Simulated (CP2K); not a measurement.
# H2Se (hydrogen selenide) at PM3

Aim: the vertical ionisation energy of H2Se (hydrogen selenide) at PM3, from 2 runs. 

The results are computed with CP2K 2026.2.

4 further runs of the same task are left out: 3 that didn't finish, 1 set aside as unsound or not needed.

**The experiment to reproduce.**

From NIST CCCBDB, for the gas: dipole moment 0.63 D.

The runs below are set against these values where they give the same quantity.

## Step 1: The system as given

H2Se has 3 atoms, charge 0, and is taken as a singlet. As SMILES, `[SeH2]`. Geometry: relaxed at PBE0-D4/def2-TZVP.

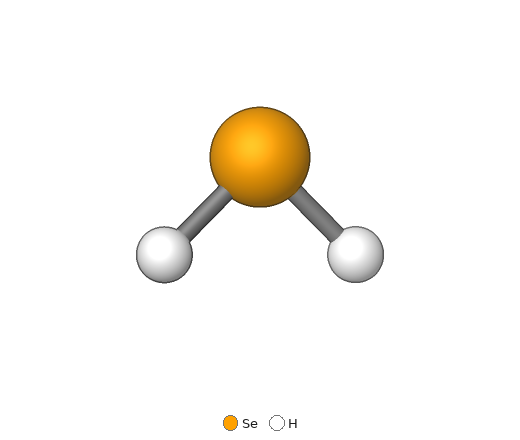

Viewed from a chosen angle; selenium orange, hydrogen white.

## Step 2: A single-point energy at PM3

molecule.xyz reads:

```xyz
3

Se     0.560660    -0.274700     0.280190
H      0.045430     1.091880     0.143880
H     -0.606090    -0.817190    -0.424060
```

gas.inp reads:

```
&GLOBAL
 PROJECT gas
 RUN_TYPE ENERGY
 PRINT_LEVEL MEDIUM
&END GLOBAL
&FORCE_EVAL
 METHOD Quickstep
 &DFT
  CHARGE 0
  MULTIPLICITY 1
  &QS
   METHOD PM3
   EPS_DEFAULT 1.0E-10
   &SE
    &COULOMB
     CUTOFF [angstrom] 50
     RC_RANGE [angstrom] 0
    &END COULOMB
    &EXCHANGE
     CUTOFF [angstrom] 50
     RC_RANGE [angstrom] 0
    &END EXCHANGE
   &END SE
  &END QS
  &POISSON
   PERIODIC NONE
   POISSON_SOLVER ANALYTIC
  &END POISSON
  &SCF
   SCF_GUESS ATOMIC
   EPS_SCF 1.0E-06
   MAX_SCF 100
   ADDED_MOS 2
   &DIAGONALIZATION
    ALGORITHM STANDARD
   &END DIAGONALIZATION
   &MIXING
    METHOD DIRECT_P_MIXING
    ALPHA 0.4
   &END MIXING
  &END SCF
  &PRINT
   &MOMENTS
    PERIODIC F
    REFERENCE COM
    MAX_MOMENT 1
   &END MOMENTS
   &MO ON
    ENERGIES T
    OCCUPATION_NUMBERS T
    NDIGITS 6
    &EACH
     QS_SCF 0
    &END EACH
    ADD_LAST NUMERIC
   &END MO
   &HIRSHFELD OFF
   &END HIRSHFELD
  &END PRINT
 &END DFT
 &SUBSYS
  &CELL
   ABC [angstrom] 13.2 13.9 12.7
   PERIODIC NONE
  &END CELL
  &TOPOLOGY
   COORD_FILE_NAME molecule.xyz
   COORD_FILE_FORMAT XYZ
   &CENTER_COORDINATES
   &END CENTER_COORDINATES
  &END TOPOLOGY
 &END SUBSYS
&END FORCE_EVAL
```

Launch:

```console
$ OMP_NUM_THREADS=1 cp2k.psmp -i gas.inp > gas.out 2>&1
```

The program printed:

```text
CP2K| version string:                                       CP2K version 2026.2
[...]
 GLOBAL| Method name                                                        CP2K
[...]
 GLOBAL| Run type                                                         ENERGY
[...]
                             - Atoms:                                          3
[...]
                             - Spherical basis functions:                      6
[...]
 Number of electrons:                                                          8
[...]
     1 P_Mix/Diag. 0.40E+00    0.0     0.83585355        -7.3084487134 -7.31E+00
[...]
    13 DIIS/Diag.  0.34E-09    0.0     0.00000002        -8.2614953788 -7.51E-13
  *** SCF run converged in    13 steps ***
  Core-core repulsion energy [eV]:                             93.29828272581258
  Core Hamiltonian energy [eV]:                              -348.41718550540509
  Two-electron integral energy [eV]:                           60.62436159686567
  Electronic energy [eV]:                                    -318.10500470697224
  Total energy [eV]:                                         -224.80672198115968
  Atomic reference energy [eV]:                               225.79483693378396
  Heat of formation [kcal/mol]:                                22.78647393377486
[...]
 SE_DIPOLE| Moment [Debye]          1.07972947      -0.52901853       0.53958842
 SE_DIPOLE| Derivative [a.u.]       0.00000000       0.00000000       0.00000000
 ENERGY| Total FORCE_EVAL ( QS ) energy [hartree]             -8.261495378780410
[...]
```

It took 0.3 s on 1 thread of Arm Neoverse V1, shared host.

## Step 3: The doublet cation, same level

molecule.xyz is that of step 2.

gas.inp reads:

```
&GLOBAL
    PROJECT gas
    RUN_TYPE ENERGY
    PRINT_LEVEL MEDIUM
&END

&FORCE_EVAL
    METHOD Quickstep
    &DFT
        CHARGE 1
        MULTIPLICITY 2
        UKS T
        &QS
            METHOD PM3
            EPS_DEFAULT 1.0E-10
            &SE
                &COULOMB
                    CUTOFF [angstrom] 50
                    RC_RANGE [angstrom] 0
                &END
                &EXCHANGE
                    CUTOFF [angstrom] 50
                    RC_RANGE [angstrom] 0
                &END
            &END
        &END
        # no periodic images
        &POISSON
            PERIODIC NONE
            POISSON_SOLVER ANALYTIC
        &END
        # self-consistent field
        &SCF
            SCF_GUESS ATOMIC
            EPS_SCF 1.0E-06
            MAX_SCF 100
            ADDED_MOS 2
            &DIAGONALIZATION
                ALGORITHM STANDARD
            &END
            &MIXING
                METHOD DIRECT_P_MIXING
                ALPHA 0.4
            &END
        &END
        # extra output
        &PRINT
            &MOMENTS
                PERIODIC F
                REFERENCE COM
                MAX_MOMENT 1
            &END
            &MO ON
                ENERGIES T
                OCCUPATION_NUMBERS T
                NDIGITS 6
                &EACH
                    QS_SCF 0
                &END
                ADD_LAST NUMERIC
            &END
            &HIRSHFELD OFF
            &END
        &END
    &END
    &SUBSYS
        # vacuum box
        &CELL
            ABC [angstrom] 13.2 13.9 12.7
            PERIODIC NONE
        &END
        &TOPOLOGY
            COORD_FILE_NAME molecule.xyz
            COORD_FILE_FORMAT XYZ
            &CENTER_COORDINATES
            &END
        &END
    &END
&END
```

Launch:

```console
$ OMP_NUM_THREADS=1 cp2k.psmp gas.inp > gas.out
```

The program printed:

```text
CP2K| version string:                                       CP2K version 2026.2
[...]
 GLOBAL| Method name                                                        CP2K
[...]
 GLOBAL| Run type                                                         ENERGY
[...]
                             - Atoms:                                          3
[...]
                             - Spherical basis functions:                      6
[...]
 Number of electrons:                                                          4
[...]
     1 P_Mix/Diag. 0.40E+00    0.0     0.50223792        -6.8540373882 -6.85E+00
[...]
    16 DIIS/Diag.  0.12E-06    0.0     0.00000037        -7.9108053621 -2.64E-11
  *** SCF run converged in    16 steps ***
  Core-core repulsion energy [eV]:                             93.29828272581258
  Core Hamiltonian energy [eV]:                              -304.83442701435712
  Two-electron integral energy [eV]:                           -7.45563406662993
  Electronic energy [eV]:                                    -308.56224404767204
  Total energy [eV]:                                         -215.26396132185951
  Atomic reference energy [eV]:                               225.79483693378396
  Heat of formation [kcal/mol]:                               242.84778000134702
[...]
 SE_DIPOLE| Moment [Debye]          1.60689307      -0.78730705       0.80303507
 SE_DIPOLE| Derivative [a.u.]       0.00000000       0.00000000       0.00000000
 ENERGY| Total FORCE_EVAL ( QS ) energy [hartree]             -7.910805362072533
[...]
```

Run time: 0.3 s. Hardware: 1 thread of Arm Neoverse V1, shared host.

## Step 4: Summary of results

At PM3:

| quantity | value |
| --- | --- |
| singlet H2Se: total energy | -8.26150 Eh |
| singlet H2Se: dipole moment | 1.32 D |
| singlet H2Se: HOMO energy | -9.77 eV |
| singlet H2Se: LUMO energy | -0.52 eV |
| singlet H2Se: HOMO–LUMO gap | 9.25 eV |
| singlet H2Se: heat of formation | 22.8 kcal/mol |
| doublet cation: total energy | -7.91081 Eh |
| doublet cation: HOMO energy (highest over α and β) | -17.57 eV |
| doublet cation: LUMO energy (lowest over α and β) | -9.33 eV |
| doublet cation: heat of formation | 242.8 kcal/mol |
| vertical ionisation energy (to the doublet cation) | 9.543 eV |

**Reading.** Removing an electron at fixed nuclei costs 9.54 eV (220 kcal/mol). The measured dipole moment is 0.63 D (NIST CCCBDB); the computed value is 0.69 D (109 %) too high.
